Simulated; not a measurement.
# Bands of BN along high-symmetry lines

BN in the trigonal space group R3m; a = 2.489 Å and c = 9.669 Å. The bands below were computed with LDA (a plane-wave cutoff of 420 eV and 12 × 12 × 12 k-points). Dots are the computed points. Zero is the top of the valence band.

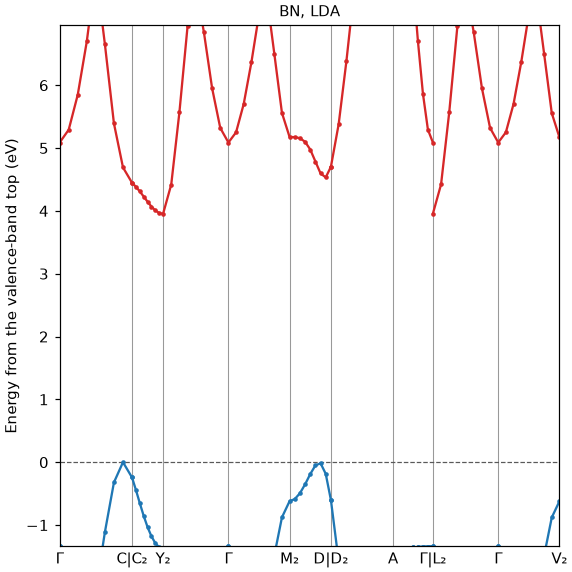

Along this path the valence-band top lies between C and Γ (about 13 % of the way from C) and the conduction-band bottom at Y₂. The gap between them is 3.95 eV and indirect; the smallest vertical gap is 4.61 eV, between D and M₂ (about 25 % of the way from D). Gaps from LDA tend to fall short of measured ones, often by a third or more.

```
point  highest filled (eV)  lowest empty (eV)  difference (eV)
    Γ                −1.34               5.09             6.43
    C                −0.24               4.45             4.69
   C₂                −0.24               4.45             4.69
   Y₂                −1.38               3.95             5.33
   M₂                −0.62               5.18             5.80
    D                −0.60               4.70             5.30
   D₂                −0.60               4.70             5.30
    A                −1.37              10.35            11.71
   L₂                −1.38               3.96             5.33
```

Some of these levels lie outside the frame of the plot.

What the underlying runs cost (LDA, BN, 2 atoms, k-mesh 12×12×12, cutoff 420 eV), all on 2 threads of Arm Neoverse V2, shared host:

| run | dense mesh | wall time |
| --- | --- | --- |
| cell relaxation | – | 43 s |
| SCF, dense-mesh levels and bands, from a saved state | 10×10×10 | 6.1 s |
